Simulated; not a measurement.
Single-point calculation of C$_{3}$H$_{9}$ClSi

System: C$_{3}$H$_{9}$ClSi.
Method: RKS PBE0/STO-3G.

The geometry comes from this level: PBE-D4/def2-SVP. Figures and captions count atoms from 1; the log counts them from 0 in places.

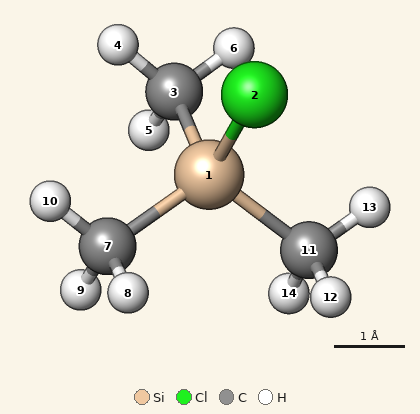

**Figure 1.** The input geometry (ball-and-stick view, seen at a tilt; atoms are numbered from 1 in the order of the input). Bond lengths as drawn: Cl–Si 2.11 Å, C–H 1.11 Å and C–Si 1.88 Å.

### Key numbers

| quantity | value |
| --- | --- |
| outcome | converged |
| total energy | −23384.8847 eV |
| SCF solution under orbital rotations | stable |
| largest force (length of the vector) | 0.621 eV/Å |
| dipole moment | 3.17 D |
| hardware | 4 threads of Arm Neoverse V1, 23 GiB of memory available, shared host |
| wall time | 0.8 s (CPU time 2.7 s) |
| peak memory | 0.47 GiB |

### Input
```yaml
crystal:
  periodic: [false, false, false]
  atoms:
    - {symbol: Si, position_ang: [0.001407, 0.000923, 0.410611]}
    - {symbol: Cl, position_ang: [0.009621, 0.006343, 2.519378]}
    - {symbol: C, position_ang: [1.794531, 0.005308, -0.161099]}
    - {symbol: H, position_ang: [2.328026, 0.899613, 0.219570]}
    - {symbol: H, position_ang: [1.848389, 0.014898, -1.270344]}
    - {symbol: H, position_ang: [2.328347, -0.895280, 0.204059]}
    - {symbol: C, position_ang: [-0.903163, 1.551493, -0.154657]}
    - {symbol: H, position_ang: [-1.945483, 1.560679, 0.223124]}
    - {symbol: H, position_ang: [-0.935428, 1.599541, -1.263703]}
    - {symbol: H, position_ang: [-0.394201, 2.463642, 0.217066]}
    - {symbol: C, position_ang: [-0.893295, -1.558064, -0.147136]}
    - {symbol: H, position_ang: [-1.938038, -1.568954, 0.223885]}
    - {symbol: H, position_ang: [-0.382503, -2.464790, 0.235210]}
    - {symbol: H, position_ang: [-0.918199, -1.615342, -1.255975]}
basis:
  gaussian: {orbitals: STO-3G}
hamiltonian: {xc: {name: PBE0}}
scf: {omitted_lower_state_checks: [starts]}
output: {forces: true}
```

Launched with:
```bash
dft run in.yaml --threads 4 --pin off --events-out ev --progress --plain --max-ram 8704MiB
```

### Log
```
Functional definition: PBE0
  name "PBE0"
  cite "Adamo & Barone, J. Chem. Phys. 110, 6158 (1999) doi:10.1063/1.478522"
  cite "Perdew, Burke & Ernzerhof, Phys. Rev. Lett. 77, 3865 (1996) doi:10.1103/PhysRevLett.77.3865"
  parent pbe
  parameter a = 0.25
  parameter kappa = 0.804
  parameter beta = 0.06672455060314922
  exchange = (1 - a)*pbe_x(kappa = kappa, mu = beta*pi^2/3) + a*exact_x
  correlation = pbe_c(beta = beta)
these checks for a lower state are left out or cut short: starts
533 factors; integrals over basis functions are off by at most 2.8e-5 eV
mean field evaluation 1: about -23383.3925 eV, gradient 2.0e1 eV
mean field evaluation 2: about -23384.2130 eV, gradient 1.4e1 eV
mean field evaluation 4: about -23384.9445 eV, gradient 3.2e-1 eV
mean field evaluation 8: about -23384.8847 eV, gradient 1.2e-3 eV
mean field -23384.88468328 eV, -859.3786612662 hartree, gradient 8.5e-6 eV, S^2 0.000000; 0 other end points of the search recorded, 0 dependent functions left out
the calculation of the forces begins
reference -23384.88470436 eV, -859.3786620411 hartree; 29, 29 occupied and 13, 13 virtual orbitals, 533 factors
Total energy: -23384.88470436 eV, -859.3786620411 hartree
Atom 0 at     0.001407     0.000923     0.410611 Å, force    -0.001319    -0.001322    -0.440314 eV/Å
Atom 1 at     0.009621     0.006343     2.519378 Å, force    -0.000532    -0.000554    -0.000878 eV/Å
Atom 2 at     1.794531     0.005308    -0.161099 Å, force     0.218313     0.000916    -0.034305 eV/Å
Atom 3 at     2.328026     0.899613     0.219570 Å, force    -0.254938    -0.477111    -0.223860 eV/Å
Atom 4 at     1.848389     0.014898    -1.270344 Å, force    -0.028134    -0.005655     0.620737 eV/Å
Atom 5 at     2.328347    -0.895280     0.204059 Å, force    -0.257460     0.482012    -0.213662 eV/Å
Atom 6 at    -0.903163     1.551493    -0.154657 Å, force    -0.109087     0.187495    -0.034343 eV/Å
Atom 7 at    -1.945483     1.560679     0.223124 Å, force     0.540927     0.020602    -0.220449 eV/Å
Atom 8 at    -0.935428     1.599541    -1.263703 Å, force     0.016709    -0.025138     0.619114 eV/Å
Atom 9 at    -0.394201     2.463642     0.217066 Å, force    -0.286000    -0.461224    -0.217096 eV/Å
Atom 10 at    -0.893295    -1.558064    -0.147136 Å, force    -0.107270    -0.188635    -0.037325 eV/Å
Atom 11 at    -1.938038    -1.568954     0.223885 Å, force     0.543992    -0.019077    -0.215049 eV/Å
Atom 12 at    -0.382503    -2.464790     0.235210 Å, force    -0.287672     0.457687    -0.222681 eV/Å
Atom 13 at    -0.918199    -1.615342    -1.255975 Å, force     0.012471     0.030004     0.620112 eV/Å
Dipole moment:    -0.002540    -0.001662    -0.659993 e Å
Checks for a lower state left out: starts
```

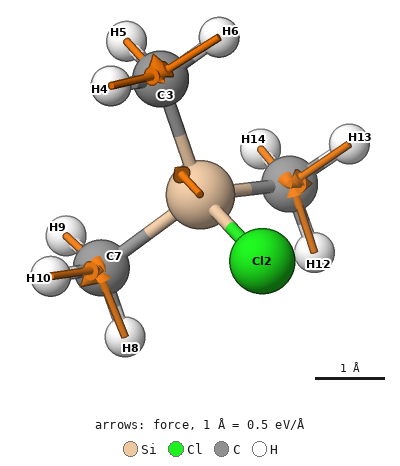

**Figure 2.** Forces on the atoms as orange arrows (ball-and-stick view, seen at a tilt; atoms are numbered from 1 in the order of the input); the smallest are left out. The largest act on H5, H9, H14 (0.62 eV/Å); H4, H6, H12 (0.59 eV/Å); H8, H10, H13 (0.58 eV/Å); Si1 (0.44 eV/Å), among others. The geometry is not a stationary point of this energy.

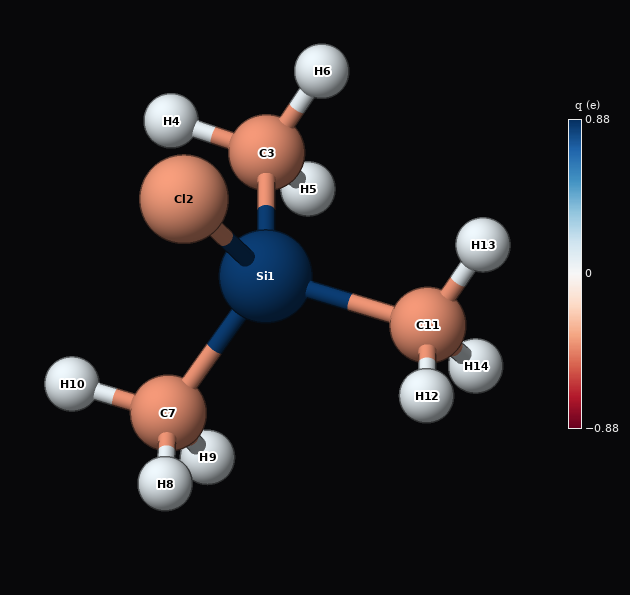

**Figure 3.** Mulliken charges, as the colour of each atom (ball-and-stick view, seen at a tilt; atoms are numbered from 1 in the order of the input). By element: Si +0.84, Cl −0.38, C −0.39 and H +0.08 e.
